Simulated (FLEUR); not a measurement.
# TiWC2: 7 runs along one coordinate

System: TiWC2 (R-3m, 4 atoms in the cell).
Method: Kohn-Sham DFT of a periodic cell, PBEsol, all-electron, no spin polarisation (FLEUR MaX-R8.1 (later development tree)).

The 7 runs differ only in the geometry, by an even scaling of the cell at fixed fractional positions. The structure derives from a Materials Project entry.

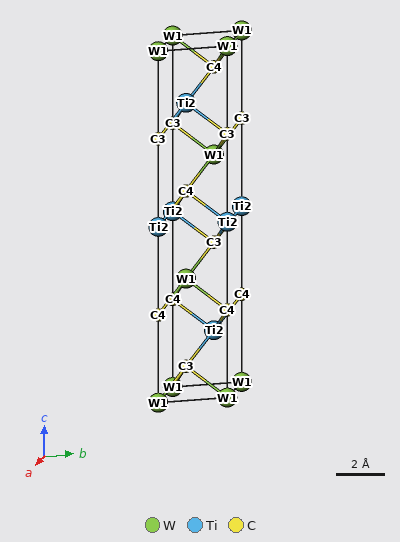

Figure 1. The structure of run 4 (ball-and-stick view of the cell 3 times as large as that of the calculation, set on its symmetry axes, seen slightly off an axis; atoms are numbered from 1 in the order of the input). An atom can appear more than once, as a periodic image.

## Input of run 4
```
<?xml version="1.0" encoding="UTF-8" standalone="no"?>
<fleurInput fleurInputVersion="0.39">
   <comment>
      TiWC2                                                                                               
   </comment>
   <calculationSetup>
      <cutoffs Kmax="4.69" Gmax="14.5" GmaxXC="14.5" numbands="0"/>
      <scfLoop itmax="60" minDistance="0.00001" maxIterBroyd="15" imix="Anderson" alpha="0.05" precondParam="0.0" spinf="2.0" sdNocoIR="T"/>
      <coreElectrons ctail="T" frcor="F" kcrel="0" coretail_lmax="0"/>
      <xcFunctional name="PBEs" relativisticCorrections="F"/>
      <magnetism jspins="1"/>
      <soc l_soc="F" theta="0.0" phi="0.0" spav="F"/>
      <expertModes spex="0" secvar="F"/>
      <geometryOptimization l_f="T" forcealpha="1.0" forcemix="BFGS" epsdisp="0.0005" epsforce="0.0002"/>
      <ldaU l_linMix="F" mixParam="0.05" spinf="1.0"/>
   </calculationSetup>
   <cell>
      <bzIntegration valenceElectrons="48.0" mode="hist" fermiSmearingEnergy="0.00183747">
         <kPointListSelection listName="default-1"/>
         <!-- k-points included here -->
         <xi:include xmlns:xi="http://www.w3.org/2001/XInclude" href="kpts.xml"> </xi:include>
      </bzIntegration>
      <!-- symmetry operations included here -->
      <xi:include xmlns:xi="http://www.w3.org/2001/XInclude" href="sym.xml"> </xi:include>
      <bulkLattice scale="1.0">
         <bravaisMatrix>
            <row-1>    2.8996425833620041     1.6741094259826461     9.5535171344666043</row-1>
            <row-2>   -2.8996425833620041     1.6741094259826461     9.5535171344666043</row-2>
            <row-3>    0.0000000000000000    -3.3482188521542651     9.5535171344666043</row-3>
         </bravaisMatrix>
      </bulkLattice>
   </cell>
   <atomSpecies>
      <species name="Tungsten (W)" element="W" atomicNumber="74">
         <mtSphere radius="2.11" gridPoints="717" logIncrement="0.018"/>
         <atomicCutoffs lmax="9" lnonsphr="9"/>
         <electronConfig flipSpins="F">
            <coreConfig>(1s1/2) (2s1/2) (2p1/2) (2p3/2) (3s1/2) (3p1/2) (3p3/2) (4s1/2) (3d3/2) (3d5/2) (4p1/2) (4p3/2) (4d3/2) (4d5/2)</coreConfig>
            <valenceConfig>(5s1/2) (5p1/2) (5p3/2) (6s1/2) (4f5/2) (4f7/2) (5d3/2) (5d5/2)</valenceConfig>
            <stateOccupation state="(5d3/2)" spinUp="0.800000" spinDown="0.800000"/>
            <stateOccupation state="(5d5/2)" spinUp="1.200000" spinDown="1.200000"/>
         </electronConfig>
         <energyParameters s="6" p="6" d="5" f="4"/>
         <lo type="SCLO" l="0" n="5" eDeriv="0"/>
         <lo type="SCLO" l="1" n="5" eDeriv="0"/>
         <lo type="SCLO" l="2" n="5" eDeriv="2"/>
         <lo type="SCLO" l="3" n="4" eDeriv="2"/>
      </species>
      <species name="Titanium (Ti)" element="Ti" atomicNumber="22">
         <mtSphere radius="2.09" gridPoints="711" logIncrement="0.017"/>
         <atomicCutoffs lmax="9" lnonsphr="9"/>
         <electronConfig flipSpins="F">
            <coreConfig>(1s1/2) (2s1/2) (2p1/2) (2p3/2)</coreConfig>
            <valenceConfig>(3s1/2) (3p1/2) (3p3/2) (4s1/2) (3d3/2) (3d5/2)</valenceConfig>
            <stateOccupation state="(3d3/2)" spinUp="0.400000" spinDown="0.400000"/>
            <stateOccupation state="(3d5/2)" spinUp="0.600000" spinDown="0.600000"/>
         </electronConfig>
         <energyParameters s="4" p="4" d="3" f="4"/>
         <lo type="SCLO" l="0" n="3" eDeriv="0"/>
         <lo type="SCLO" l="1" n="3" eDeriv="0"/>
         <lo type="SCLO" l="1" n="3" eDeriv="1"/>
         <lo type="SCLO" l="2" n="3" eDeriv="2"/>
         <lo type="SCLO" l="3" n="4" eDeriv="2"/>
      </species>
      <species name="Carbon (C)" element="C" atomicNumber="6">
         <mtSphere radius="1.6" gridPoints="547" logIncrement="0.019"/>
         <atomicCutoffs lmax="8" lnonsphr="8"/>
         <electronConfig flipSpins="F">
            <coreConfig>(1s1/2)</coreConfig>
            <valenceConfig>(2s1/2) (2p1/2) (2p3/2)</valenceConfig>
            <stateOccupation state="(2p1/2)" spinUp="0.333333" spinDown="0.333333"/>
            <stateOccupation state="(2p3/2)" spinUp="0.666667" spinDown="0.666667"/>
         </electronConfig>
         <energyParameters s="2" p="2" d="3" f="4"/>
         <lo type="SCLO" l="0" n="2" eDeriv="2"/>
         <lo type="SCLO" l="1" n="2" eDeriv="2"/>
         <lo type="SCLO" l="2" n="3" eDeriv="2"/>
      </species>
   </atomSpecies>
   <atomGroups>
      <atomGroup species="Tungsten (W)">
         <relPos label="                   1">.0000000000 .0000000000 .0000000000</relPos>
         <force calculate="T" relaxXYZ="TTT"/>
      </atomGroup>
      <atomGroup species="Titanium (Ti)">
         <relPos label="                   2">1.000/2.000 1.000/2.000 1.000/2.000</relPos>
         <force calculate="T" relaxXYZ="TTT"/>
      </atomGroup>
      <atomGroup species="Carbon (C)">
         <relPos label="                   3">-.2493720000 -.2493720000 -.2493720000</relPos>
         <relPos label="                   4">.2493720000 .2493720000 .2493720000</relPos>
         <force calculate="T" relaxXYZ="TTT"/>
      </atomGroup>
   </atomGroups>
   <output dos="F" band="F" slice="F">
      <checks vchk="F" cdinf="F"/>
      <bandDOS minEnergy="-.5*Htr" maxEnergy="0.5*Htr" sigma="0.015" storeEVData="T"/>
      <vacuumDOS vacdos="F" integ="F" star="F" nstars="0" locx1="0.0" locy1="0.0" locx2="0.0" locy2="0.0" nstm="0" tworkf="0.0"/>
      <unfoldingBand unfoldBand="F" supercellX="1" supercellY="1" supercellZ="1"/>
      <plotting iplot="0" polar="F">
         <plot TwoD="T" vec1="  1.0  0.0  0.0" vec2="  0.0  1.0  0.0" vec3="  0.0  0.0  1.0" zero="  0.0  0.0  0.0" file="plot"/>
      </plotting>
      <chargeDensitySlicing numkpt="0" minEigenval="0.0" maxEigenval="0.0" nnne="0" pallst="F"/>
      <specialOutput eonly="F"/>
      <moessbauerParams electricFieldGradient="T" isomerShift="T" coreHyperfine="T" valenceHyperfine="T"/>
      <magneticCircularDichroism mcd="F" energyLo="-10.0" energyUp="0.0"/>
   </output>
  <!-- We include the file relax.xml here to enable relaxations (see documentation) -->
  <xi:include xmlns:xi="http://www.w3.org/2001/XInclude" href="relax.xml"> <xi:fallback/> </xi:include>
</fleurInput>
```

Command:
```bash
inpgen -f crystal.txt -profile fastHighL; fleur_MPI
```

Lattice vectors (Å) and fractional positions of run 4:
```
   1.534425    0.885901    5.055504
  -1.534425    0.885901    5.055504
   0.000000   -1.771801    5.055504
W   0.000000  0.000000  0.000000
Ti  0.500000  0.500000  0.500000
C   0.750628  0.750628  0.750628
C   0.249372  0.249372  0.249372
```

Run 6 has the same physical settings and fractional positions; its lattice vectors (Å) are:
```
   1.554617    0.897558    5.122031
  -1.554617    0.897558    5.122031
   0.000000   -1.795117    5.122031
```

## Results, with one run withheld

```tsv
run	volume per atom (Å³)	free energy per atom, from the lowest run given (meV)
1	9.690	10.47
2	9.896	0.50
3	10.102	0.00
4	10.308	7.96
5	10.514	23.61
6	10.721	?
7	10.927	74.77
```

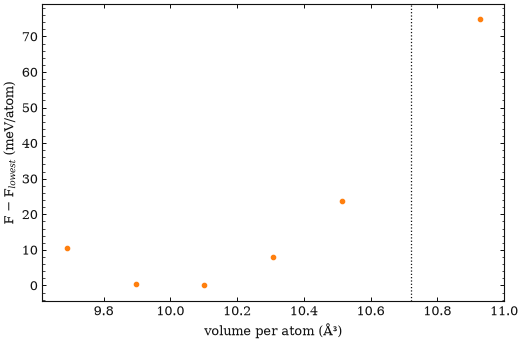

Figure 2. Free energy per atom of the runs given; the dotted line marks run 6.

Fit the runs given and predict run 6.

A cubic polynomial in V^(−2/3) (the Birch–Murnaghan form), fitted to the 6 runs given, misses them by at most 0.02 meV per atom. With x = V^(−2/3) − 0.21225 Å⁻², it reads F = 3.8659 − 3109.6 x + 5.0732e+05 x² + 3.5678e+05 x³ (meV per atom). At run 6 it gives 46.17 meV per atom, and the run itself gives 46.12. The fit has its minimum at 10.010 Å³ per atom, where V d²F/dV² gives 337 GPa. Cell shape and fractional positions are held, so this is the stiffness under even scaling; the relaxed bulk modulus wasn't computed.

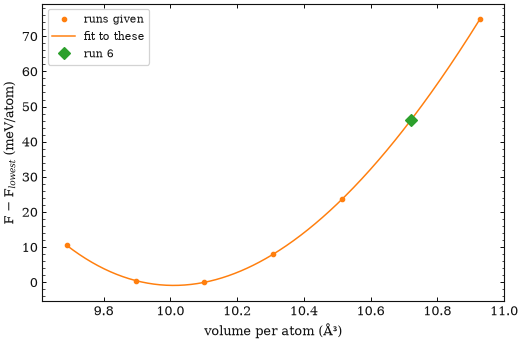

Figure 3. The fit and the withheld run.

## Output (run 6)
```
Welcome to FLEUR        (www.flapw.de)
      MaX-Release 8.1          (www.max-centre.eu)

 ========== k-point set info ==========
 Selected k-point list: default-1
 k-point list type: mesh
 10 x 10 x 10
 Number of k points: 116

 ------------Calculation Setup---------------------------
 Number of MPI-tasks      :            1
 Number of PE/node        :            1
 Number of OMP-threads    :            1
 Most efficient MPI parallelization for:
           1           2           4          29          58         116
 Additional eigenvalue parallelization possible
 Number of basis functions:          667
 Approximate size of matrices (H+S) per k-point:         0.007 GB
 --------------------------------------------------------

 Iteration:     1   Distance:      26.16215120 me/bohr^3

 Iteration:     2   Distance:      21.66700699 me/bohr^3

 Iteration:     3   Distance:       7.38550593 me/bohr^3

 Iteration:     4   Distance:       6.87634790 me/bohr^3

 Iteration:     5   Distance:       4.60010975 me/bohr^3

 Iteration:     6   Distance:       2.29430223 me/bohr^3

 Iteration:     7   Distance:       2.35108965 me/bohr^3

 Iteration:     8   Distance:       0.42021078 me/bohr^3

 Iteration:     9   Distance:       0.26158676 me/bohr^3

 Iteration:    10   Distance:       0.06911038 me/bohr^3

 Iteration:    11   Distance:       0.08678076 me/bohr^3

 Iteration:    12   Distance:       0.01114008 me/bohr^3

 Iteration:    13   Distance:       0.01153641 me/bohr^3

 Iteration:    14   Distance:       0.00191232 me/bohr^3

 Iteration:    15   Distance:       0.00047752 me/bohr^3

 Iteration:    16   Distance:       0.00035838 me/bohr^3

 Iteration:    17   Distance:       0.00024964 me/bohr^3

 Iteration:    18   Distance:       0.00012285 me/bohr^3

 Iteration:    19   Distance:       0.00002892 me/bohr^3

 Iteration:    20   Distance:       0.00000506 me/bohr^3

 ********************************************************************
 Run finished successfully
 Stop message:
   all done
 ********************************************************************
```

Notes: Spin–orbit coupling is left out, which matters for W.

Wall time of the runs with 4 atoms in the input: PBEsol equation of state (6 runs), 11 to 14 min each; PBEsol single point, 27 min. They ran on one thread of Intel Xeon at 2.5 GHz (Skylake/Cascade Lake). Each time covers all that its run computed. The hosts were shared with other jobs.
